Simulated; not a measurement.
# C₂HF₃Zr: a spread of methods and bases

How do the results and run time of C₂HF₃Zr respond when the settings are drawn wide?

Method: the settings change from run to run; program: unnamed code, Gaussian basis.

**1. The molecule**

An earlier PBE0-D4 in a triple-zeta def2 set relaxation fixed the geometry. Zr takes a core potential in def2 sets; no spin-orbit term is included.

SMILES `C#[C][Zr]([F])([F])[F]`, 7 atoms, charge 0, spin multiplicity 1.

Atoms are counted from 1 here; the program's logs count them from 0.

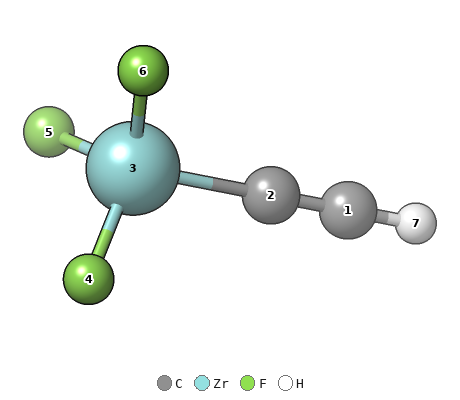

The geometry (carbon grey, zirconium light teal, fluorine green, hydrogen white); atoms are numbered from 1 in the order of the file.

**2. RPA/def2-TZVPD**

Options: unrestricted orbitals, atoms shaken by 0.08 Å, a grid of angular degree 11, correlated electrons set to outside_noble_gas, the search for lower states set to full.

The input, in.yaml:

```yaml
crystal:
  periodic: [false, false, false]
  atoms:
    - {symbol: C, position_ang: [1.730022, -1.027933, 1.068884]}
    - {symbol: C, position_ang: [0.761864, -0.372048, 0.286522]}
    - {symbol: Zr, position_ang: [-0.774234, 0.502038, -0.425050]}
    - {symbol: F, position_ang: [-2.170851, -0.809380, -1.174367]}
    - {symbol: F, position_ang: [-0.365136, 1.700107, -1.964483]}
    - {symbol: F, position_ang: [-1.682472, 1.768064, 0.625517]}
    - {symbol: H, position_ang: [2.492775, -1.483826, 1.457674]}
basis:
  gaussian: {orbitals: def2-TZVPD, final_grid: {core_spheres: 5, valence_spheres: 4, degree: 11}}
magnetization: {spin_polarized: true, initial_magnetization: 0}
hamiltonian: {xc: {name: HF}}
correlation: {method: rpa, electrons: outside_noble_gas}
scf: {lower_state_search: full}
```

Command:

```console
$ dft run in.yaml --threads 4 --pin off --events-out ev --progress --plain --max-ram 10444MiB
```

Log:

```text
Functional definition: HF
  name "HF"
  cite "Fock, Z. Phys. 61, 126 (1930) doi:10.1007/BF01340294"
  parent pbe
  exchange = exact_x
  correlation = 0
1674 factors; integrals over basis functions are off by at most 5.1e-4 eV
mean field evaluation 1: about -11460.6142 eV, gradient 4.3e1 eV
mean field evaluation 2: about -11460.6172 eV, gradient 4.3e1 eV
mean field evaluation 4: about -11467.1868 eV, gradient 2.5e0 eV
mean field evaluation 8: about -11467.2478 eV, gradient 1.6e-1 eV
mean field evaluation 16: about -11467.2482 eV, gradient 5.2e-3 eV
mean field evaluation 32: about -11467.9234 eV, gradient 2.0e-2 eV
mean field evaluation 64: about -11289.2873 eV, gradient 1.9e2 eV
mean field evaluation 96: about -11467.9234 eV, gradient 1.5e-3 eV
mean field evaluation 128: about -11467.9219 eV, gradient 1.7e-1 eV
mean field evaluation 160: about -11467.2903 eV, gradient 1.0e0 eV
mean field evaluation 192: about -11467.4647 eV, gradient 1.5e0 eV
mean field -11467.92340597 eV, -421.4384119318 hartree, gradient 1.3e-6 eV, S^2 1.026726; 11 other end points of the search recorded, 0 dependent functions left out
9 core orbitals not correlated: weight in the atoms' cores, before any rotation towards them, 0.698 or more for the frozen orbitals, at most 0.215 for the correlated occupied ones
reference -11467.92340597 eV, -421.4384119318 hartree; 17, 17 occupied and 217, 217 virtual orbitals, 1674 factors
Total energy: -11502.72468844 eV, -422.7173354732 hartree
```

Run time: 42 s. Hardware: 4 threads of Arm Neoverse V1, shared host; peak memory 0.81 GiB.

⟨S²⟩ 1.027. The spin excess of 1.03 shows a contaminated determinant.

**3. SPW92/ANO-RCC-VTZP**

Set apart from the defaults: finite nuclei, the search for lower states set to full.

The input, in.yaml:

```yaml
crystal:
  periodic: [false, false, false]
  atoms:
    - {symbol: C, position_ang: [1.709986, -1.037339, 0.974263]}
    - {symbol: C, position_ang: [0.775856, -0.471627, 0.442485]}
    - {symbol: Zr, position_ang: [-0.896538, 0.543627, -0.510704]}
    - {symbol: F, position_ang: [-2.093869, -0.745798, -1.201229]}
    - {symbol: F, position_ang: [-0.245029, 1.628128, -1.915123]}
    - {symbol: F, position_ang: [-1.781412, 1.617532, 0.768649]}
    - {symbol: H, position_ang: [2.531006, -1.534533, 1.441658]}
basis:
  gaussian: {orbitals: ANO-RCC-VTZP, nuclear_model: gaussian}
hamiltonian: {xc: {name: SPW92}}
scf: {lower_state_search: full}
output: {forces: true}
```

Same command.

Log (excerpt; [...] marks lines left out):

```text
Functional definition: SPW92
  name "SPW92"
  cite "Dirac, Proc. Camb. Phil. Soc. 26, 376 (1930) doi:10.1017/S0305004100016108"
  cite "Slater, Phys. Rev. 81, 385 (1951) doi:10.1103/PhysRev.81.385"
  cite "Perdew & Wang, Phys. Rev. B 45, 13244 (1992) doi:10.1103/PhysRevB.45.13244"
[...]
1681 factors; their error is unknown
[...]
mean field -107982.04778888 eV, -3968.2670633806 hartree, gradient 1.8e-5 eV, S^2 0.000000; 3 other end points of the search recorded, 0 dependent functions left out
[...]
reference -107982.04785621 eV, -3968.2670658550 hartree; 40, 40 occupied and 192, 192 virtual orbitals, 1681 factors
Total energy: -107982.04785621 eV, -3968.2670658550 hartree
Relativity: scalar
Atom 0 at     1.709986    -1.037339     0.974263 Å, force     0.065758    -0.039950     0.037531 eV/Å
Atom 1 at     0.775856    -0.471627     0.442485 Å, force    -0.602329     0.365447    -0.343250 eV/Å
Atom 2 at    -0.896538     0.543627    -0.510704 Å, force    -0.094002     0.057247    -0.053581 eV/Å
Atom 3 at    -2.093869    -0.745798    -1.201229 Å, force     0.276909     0.278611     0.159622 eV/Å
Atom 4 at    -0.245029     1.628128    -1.915123 Å, force    -0.132908    -0.247245     0.317625 eV/Å
Atom 5 at    -1.781412     1.617532     0.768649 Å, force     0.207534    -0.244958    -0.276859 eV/Å
Atom 6 at     2.531006    -1.534533     1.441658 Å, force     0.279038    -0.169152     0.158912 eV/Å
Dipole moment:     0.260781    -0.158071     0.148508 e Å
```

It took 13 s on 4 threads of Arm Neoverse V1, shared host; peak memory 1.1 GiB.

Largest force 0.784 eV/Å, dipole 1.63 D.

**4. PBEsol/cc-pVTZ-DK**

Options: D4 dispersion, relativity set to scalar.

Changes to in.yaml since step 3:

```diff
@@ -11,5 +11,3 @@
 basis:
-  gaussian: {orbitals: ANO-RCC-VTZP, nuclear_model: gaussian}
-hamiltonian: {xc: {name: SPW92}}
-scf: {lower_state_search: full}
-output: {forces: true}
+  gaussian: {orbitals: cc-pVTZ-DK}
+hamiltonian: {xc: {name: PBEsol}, dispersion: d4, pseudopotentials: {relativity: scalar}}
```

The command is unchanged.

Log:

```text
Functional definition: PBEsol
  name "PBEsol"
  cite "Perdew et al., Phys. Rev. Lett. 100, 136406 (2008) doi:10.1103/PhysRevLett.100.136406"
  cite "Perdew, Burke & Ernzerhof, Phys. Rev. Lett. 77, 3865 (1996) doi:10.1103/PhysRevLett.77.3865"
  parent pbesol
  exchange = pbesol_x
  correlation = pbesol_c
1368 factors; their error is unknown
mean field evaluation 1: about -108052.7812 eV, gradient 8.0e1 eV
mean field evaluation 2: about -107913.8520 eV, gradient 2.7e2 eV
mean field evaluation 4: about -108059.2874 eV, gradient 4.4e1 eV
mean field evaluation 8: about -108064.4590 eV, gradient 1.4e-1 eV
mean field evaluation 16: about -108064.4252 eV, gradient 1.2e-3 eV
mean field -108064.42515603 eV, -3971.2943757857 hartree, gradient 2.8e-5 eV, S^2 0.000000; 0 other end points of the search recorded, 0 dependent functions left out
reference -108064.42523967 eV, -3971.2943788597 hartree; 40, 40 occupied and 201, 201 virtual orbitals, 1368 factors
Total energy: -108064.47505993 eV, -3971.2962097205 hartree
Relativity: scalar
```

Run time: 3.4 s. Hardware: 4 threads of Arm Neoverse V1, shared host; peak memory 0.36 GiB.

**5. rPW86-PBE/def2-TZVPP**

This run has D3(BJ) with three-body dispersion, high accuracy.

Changes to in.yaml since step 4:

```diff
@@ -11,3 +11,5 @@
 basis:
-  gaussian: {orbitals: cc-pVTZ-DK}
-hamiltonian: {xc: {name: PBEsol}, dispersion: d4, pseudopotentials: {relativity: scalar}}
+  gaussian: {orbitals: def2-TZVPP}
+hamiltonian: {xc: {name: rPW86-PBE}, dispersion: d3bjatm}
+accuracy: high
+output: {forces: true}
```

Launched as before.

Log (excerpt; [...] marks lines left out):

```text
Functional definition: rPW86-PBE
  name "rPW86-PBE"
  cite "Murray, Lee & Langreth, J. Chem. Theory Comput. 5, 2754 (2009) doi:10.1021/ct900365q"
  cite "Perdew, Burke & Ernzerhof, Phys. Rev. Lett. 77, 3865 (1996) doi:10.1103/PhysRevLett.77.3865"
  parent pbe
[...]
3634 factors; integrals over basis functions are off by at most 1.7e-7 eV
[...]
mean field -11552.12118876 eV, -424.5326233780 hartree, gradient 2.7e-8 eV, S^2 0.000000; 0 other end points of the search recorded, 0 dependent functions left out
[...]
reference -11552.12120891 eV, -424.5326241183 hartree; 26, 26 occupied and 199, 199 virtual orbitals, 3634 factors
Total energy: -11552.25059686 eV, -424.5373790378 hartree
Atom 0 at     1.709986    -1.037339     0.974263 Å, force     0.683986    -0.414375     0.389486 eV/Å
Atom 1 at     0.775856    -0.471627     0.442485 Å, force    -0.506434     0.306699    -0.288352 eV/Å
Atom 2 at    -0.896538     0.543627    -0.510704 Å, force     0.364634    -0.221455     0.207937 eV/Å
Atom 3 at    -2.093869    -0.745798    -1.201229 Å, force    -0.500355    -0.550390    -0.288609 eV/Å
Atom 4 at    -0.245029     1.628128    -1.915123 Å, force     0.282591     0.455375    -0.591186 eV/Å
Atom 5 at    -1.781412     1.617532     0.768649 Å, force    -0.368151     0.450813     0.545765 eV/Å
Atom 6 at     2.531006    -1.534533     1.441658 Å, force     0.043729    -0.026667     0.024959 eV/Å
Dipole moment:     0.221977    -0.134530     0.126399 e Å
```

Wall time 21 s (4 threads of Arm Neoverse V1, shared host); peak memory 1.3 GiB.

Largest force 0.890 eV/Å, dipole 1.39 D.

**6. r2SCANh/def2-TZVPD**

Set apart from the defaults: unrestricted orbitals, D3(BJ) dispersion, high accuracy.

Changes to in.yaml since step 5:

```diff
@@ -11,5 +11,5 @@
 basis:
-  gaussian: {orbitals: def2-TZVPP}
-hamiltonian: {xc: {name: rPW86-PBE}, dispersion: d3bjatm}
+  gaussian: {orbitals: def2-TZVPD}
+magnetization: {spin_polarized: true, initial_magnetization: 0}
+hamiltonian: {xc: {name: r2SCANh}, dispersion: d3bj}
 accuracy: high
-output: {forces: true}
```

Launched as before.

Log (excerpt; [...] marks lines left out):

```text
Warning: the engine holds no damping parameters fitted to this dispersion correction and functional, so the run takes those fitted to r2scanh beside the three-body term, which d3bj leaves out (hamiltonian.dispersion, under Limitations)
Functional definition: r2SCANh
  name "r2SCANh"
  cite "Bursch, Neugebauer, Ehlert & Grimme, J. Chem. Phys. 156, 134105 (2022) doi:10.1063/5.0086040"
  cite "Furness, Kaplan, Ning, Perdew & Sun, J. Phys. Chem. Lett. 11, 8208 (2020) doi:10.1021/acs.jpclett.0c02405"
  cite "Furness, Kaplan, Ning, Perdew & Sun, J. Phys. Chem. Lett. 11, 9248 (2020) doi:10.1021/acs.jpclett.0c03077"
  parent r2scan
[...]
3831 factors; integrals over basis functions are off by at most 2.2e-8 eV
[...]
mean field -11526.44853311 eV, -423.5891706844 hartree, gradient 5.0e-8 eV, S^2 0.000000; 0 other end points of the search recorded, 0 dependent functions left out
reference -11526.44854244 eV, -423.5891710274 hartree; 26, 26 occupied and 217, 217 virtual orbitals, 3831 factors
Total energy: -11526.48827807 eV, -423.5906312848 hartree
```

Wall time 44 s (4 threads of Arm Neoverse V1, shared host); peak memory 2.1 GiB.

⟨S²⟩ 0.000.

**7. r2SCANh/def2-mTZVP**

Set apart from the defaults: a grid of angular degree 23, D3(BJ) with three-body dispersion.

Changes to in.yaml since step 6:

```diff
@@ -11,5 +11,3 @@
 basis:
-  gaussian: {orbitals: def2-TZVPD}
-magnetization: {spin_polarized: true, initial_magnetization: 0}
-hamiltonian: {xc: {name: r2SCANh}, dispersion: d3bj}
-accuracy: high
+  gaussian: {orbitals: def2-mTZVP, final_grid: {core_spheres: 8, valence_spheres: 7, degree: 23}}
+hamiltonian: {xc: {name: r2SCANh}, dispersion: d3bjatm}
```

Launched as before.

Log (excerpt; [...] marks lines left out):

```text
Functional definition: r2SCANh
  name "r2SCANh"
  cite "Bursch, Neugebauer, Ehlert & Grimme, J. Chem. Phys. 156, 134105 (2022) doi:10.1063/5.0086040"
  cite "Furness, Kaplan, Ning, Perdew & Sun, J. Phys. Chem. Lett. 11, 8208 (2020) doi:10.1021/acs.jpclett.0c02405"
  cite "Furness, Kaplan, Ning, Perdew & Sun, J. Phys. Chem. Lett. 11, 9248 (2020) doi:10.1021/acs.jpclett.0c03077"
  parent r2scan
[...]
1162 factors; their error is unknown
[...]
mean field -11525.52867123 eV, -423.5553663839 hartree, gradient 2.7e-5 eV, S^2 0.000000; 0 other end points of the search recorded, 0 dependent functions left out
reference -11525.52868777 eV, -423.5553669915 hartree; 26, 26 occupied and 105, 105 virtual orbitals, 1162 factors
Total energy: -11525.56839611 eV, -423.5568262462 hartree
```

Wall time 1.6 s (4 threads of Arm Neoverse V1, shared host).

**8. B2PLYP/def2-mTZVPP**

This run has charge +1, multiplicity 2, density fitting with def2-universal-jkfit.

Changes to in.yaml since step 7:

```diff
@@ -11,3 +11,6 @@
 basis:
-  gaussian: {orbitals: def2-mTZVP, final_grid: {core_spheres: 8, valence_spheres: 7, degree: 23}}
-hamiltonian: {xc: {name: r2SCANh}, dispersion: d3bjatm}
+  gaussian: {orbitals: def2-mTZVPP, fitting: {mean_field: def2-universal-jkfit}}
+total_charge: 1
+magnetization: {spin_polarized: true, initial_magnetization: 1}
+hamiltonian: {xc: {name: B2PLYP}}
+output: {forces: true}
```

Same command.

Log (excerpt; [...] marks lines left out):

```text
Functional definition: B2PLYP
  name "B2PLYP"
  cite "Grimme, J. Chem. Phys. 124, 034108 (2006) doi:10.1063/1.2148954"
  cite "Becke, Phys. Rev. A 38, 3098 (1988) doi:10.1103/PhysRevA.38.3098"
  cite "Lee, Yang & Parr, Phys. Rev. B 37, 785 (1988) doi:10.1103/PhysRevB.37.785"
[...]
654 factors; integrals over basis functions are off by at most 1.6e0 eV
[...]
mean field -11499.61937625 eV, -422.6032173553 hartree, gradient 2.3e-10 eV, S^2 0.752328; 2 other end points of the search recorded, 0 dependent functions left out
5 core orbitals not correlated: weight in the atoms' cores, before any rotation towards them, 1.000 or more for the frozen orbitals, at most 0.000 for the correlated occupied ones
reference -11499.61954673 eV, -422.6032236204 hartree; 21, 20 occupied and 122, 123 virtual orbitals, 654 factors
second order -37.65945663 eV of doubles, -0.00000000 eV of singles
[...]
Total energy: -11509.78760002 eV, -422.9768926866 hartree
Atom 0 at     1.709986    -1.037339     0.974263 Å, force     3.371891    -2.037786     1.918089 eV/Å
Atom 1 at     0.775856    -0.471627     0.442485 Å, force    -1.337861     0.827848    -0.769156 eV/Å
Atom 2 at    -0.896538     0.543627    -0.510704 Å, force    -2.743395     1.654499    -1.558683 eV/Å
Atom 3 at    -2.093869    -0.745798    -1.201229 Å, force     0.137703    -0.091136     0.090170 eV/Å
Atom 4 at    -0.245029     1.628128    -1.915123 Å, force     0.191568    -0.101608     0.070155 eV/Å
Atom 5 at    -1.781412     1.617532     0.768649 Å, force     0.142186    -0.107399     0.114020 eV/Å
Atom 6 at     2.531006    -1.534533     1.441658 Å, force     0.237908    -0.144419     0.135405 eV/Å
Dipole moment:     1.671800    -1.007416     0.949668 e Å
```

It took 2.4 min on 4 threads of Arm Neoverse V1, shared host; peak memory 0.48 GiB.

Largest force 4.382 eV/Å, ⟨S²⟩ 0.752.

**9. RPBE/def2-mTZVP**

Options: D3(BJ) dispersion.

Changes to in.yaml since step 8:

```diff
@@ -11,6 +11,4 @@
 basis:
-  gaussian: {orbitals: def2-mTZVPP, fitting: {mean_field: def2-universal-jkfit}}
-total_charge: 1
-magnetization: {spin_polarized: true, initial_magnetization: 1}
-hamiltonian: {xc: {name: B2PLYP}}
+  gaussian: {orbitals: def2-mTZVP}
+hamiltonian: {xc: {name: RPBE}, dispersion: d3bj}
 output: {forces: true}
```

Same command.

Log (excerpt; [...] marks lines left out):

```text
Functional definition: RPBE
  name "RPBE"
  cite "Hammer, Hansen & Nørskov, Phys. Rev. B 59, 7413 (1999) doi:10.1103/PhysRevB.59.7413"
  cite "Perdew, Burke & Ernzerhof, Phys. Rev. Lett. 77, 3865 (1996) doi:10.1103/PhysRevLett.77.3865"
[...]
1162 factors; their error is unknown
[...]
mean field -11531.00283643 eV, -423.7565382444 hartree, gradient 5.2e-5 eV, S^2 0.000000; 0 other end points of the search recorded, 0 dependent functions left out
[...]
reference -11531.00290578 eV, -423.7565407930 hartree; 26, 26 occupied and 105, 105 virtual orbitals, 1162 factors
Total energy: -11531.98955129 eV, -423.7927993468 hartree
Atom 0 at     1.709986    -1.037339     0.974263 Å, force     0.941298    -0.569825     0.535796 eV/Å
Atom 1 at     0.775856    -0.471627     0.442485 Å, force    -1.057290     0.640143    -0.601858 eV/Å
Atom 2 at    -0.896538     0.543627    -0.510704 Å, force     0.660951    -0.401455     0.376790 eV/Å
Atom 3 at    -2.093869    -0.745798    -1.201229 Å, force    -0.615505    -0.655860    -0.354947 eV/Å
Atom 4 at    -0.245029     1.628128    -1.915123 Å, force     0.328313     0.556418    -0.719600 eV/Å
Atom 5 at    -1.781412     1.617532     0.768649 Å, force    -0.456082     0.550940     0.650815 eV/Å
Atom 6 at     2.531006    -1.534533     1.441658 Å, force     0.198314    -0.120361     0.113005 eV/Å
Dipole moment:     0.234888    -0.142344     0.133746 e Å
```

Wall time 1.6 s (4 threads of Arm Neoverse V1, shared host).

Largest force 1.375 eV/Å, dipole 1.47 D.

**10. BLYP/def2-SVP**

Set apart from the defaults: unrestricted orbitals, high accuracy.

Changes to in.yaml since step 9:

```diff
@@ -11,4 +11,6 @@
 basis:
-  gaussian: {orbitals: def2-mTZVP}
-hamiltonian: {xc: {name: RPBE}, dispersion: d3bj}
+  gaussian: {orbitals: def2-SVP}
+magnetization: {spin_polarized: true, initial_magnetization: 0}
+hamiltonian: {xc: {name: BLYP}}
+accuracy: high
 output: {forces: true}
```

Launched as before.

Log (excerpt; [...] marks lines left out):

```text
Functional definition: BLYP
  name "BLYP"
  cite "Becke, Phys. Rev. A 38, 3098 (1988) doi:10.1103/PhysRevA.38.3098"
  cite "Lee, Yang & Parr, Phys. Rev. B 37, 785 (1988) doi:10.1103/PhysRevB.37.785"
[...]
2235 factors; integrals over basis functions are off by at most 5.9e-9 eV
[...]
mean field -11516.84876441 eV, -423.2363856918 hartree, gradient 4.2e-8 eV, S^2 0.000000; 0 other end points of the search recorded, 0 dependent functions left out
[...]
reference -11516.84882175 eV, -423.2363877988 hartree; 26, 26 occupied and 80, 80 virtual orbitals, 2235 factors
Total energy: -11516.84882175 eV, -423.2363877988 hartree
Atom 0 at     1.709986    -1.037339     0.974263 Å, force     1.328059    -0.804465     0.756154 eV/Å
Atom 1 at     0.775856    -0.471627     0.442485 Å, force    -1.492025     0.903573    -0.849426 eV/Å
Atom 2 at    -0.896538     0.543627    -0.510704 Å, force     0.286907    -0.174350     0.163665 eV/Å
Atom 3 at    -2.093869    -0.745798    -1.201229 Å, force    -0.491440    -0.544583    -0.283482 eV/Å
Atom 4 at    -0.245029     1.628128    -1.915123 Å, force     0.281224     0.447997    -0.582098 eV/Å
Atom 5 at    -1.781412     1.617532     0.768649 Å, force    -0.360977     0.443488     0.539931 eV/Å
Atom 6 at     2.531006    -1.534533     1.441658 Å, force     0.448253    -0.271660     0.255256 eV/Å
Dipole moment:     0.223615    -0.135514     0.127327 e Å
```

Run time: 6 s. Hardware: 4 threads of Arm Neoverse V1, shared host; peak memory 0.41 GiB.

Largest force 1.940 eV/Å, dipole 1.40 D, ⟨S²⟩ 0.000.

**11. All runs side by side**

```
               level  charge  multiplicity  geometry  functions  energy (eV)     time
      RPA/def2-TZVPD       0             1    shaken        243   -11502.725     42 s
  SPW92/ANO-RCC-VTZP       0             1   relaxed        232  -107982.048     13 s
   PBEsol/cc-pVTZ-DK       0             1   relaxed        241  -108064.475    3.4 s
rPW86-PBE/def2-TZVPP       0             1   relaxed        225   -11552.251     21 s
  r2SCANh/def2-TZVPD       0             1   relaxed        243   -11526.488     44 s
  r2SCANh/def2-mTZVP       0             1   relaxed        131   -11525.568    1.6 s
  B2PLYP/def2-mTZVPP       1             2   relaxed        148   -11509.788  2.4 min
     RPBE/def2-mTZVP       0             1   relaxed        131   -11531.990    1.6 s
       BLYP/def2-SVP       0             1   relaxed        106   -11516.849      6 s
```

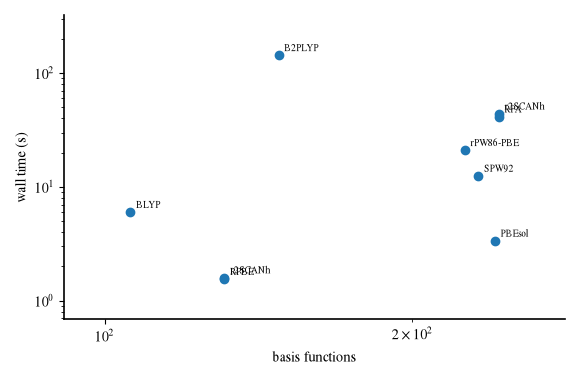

Wall time against the number of basis functions (shared host).

**12. Results**

| quantity | value |
| --- | --- |
| runs | 9 |
| quickest | RPBE/def2-mTZVP, 1.6 s |
| slowest | B2PLYP/def2-mTZVPP, 2.4 min |
| spread of total energies, same state and geometry | 96547.6 eV |
| dipole, same state and geometry | 1.39 to 1.63 D |

**Reading.** Run time spans a factor of 93, from RPBE/def2-mTZVP to B2PLYP/def2-mTZVPP. The jobs differ in tasks and options as well as level. Total energies at one charge and spin differ by 96548 eV between levels, so only differences within one level mean anything. Some of these runs are scalar-relativistic and others not, which shifts the totals of all-electron atoms past neon by several eV an atom and more; core potentials, where a basis has them, take the core out of the total altogether. At the PBE0-D4/def2-TZVP geometry and in the same state, the sound runs without point charges leave forces up to 1.94 eV/Å (BLYP/def2-SVP). At that geometry and state the dipole changes by 17 % between the lowest and highest value.
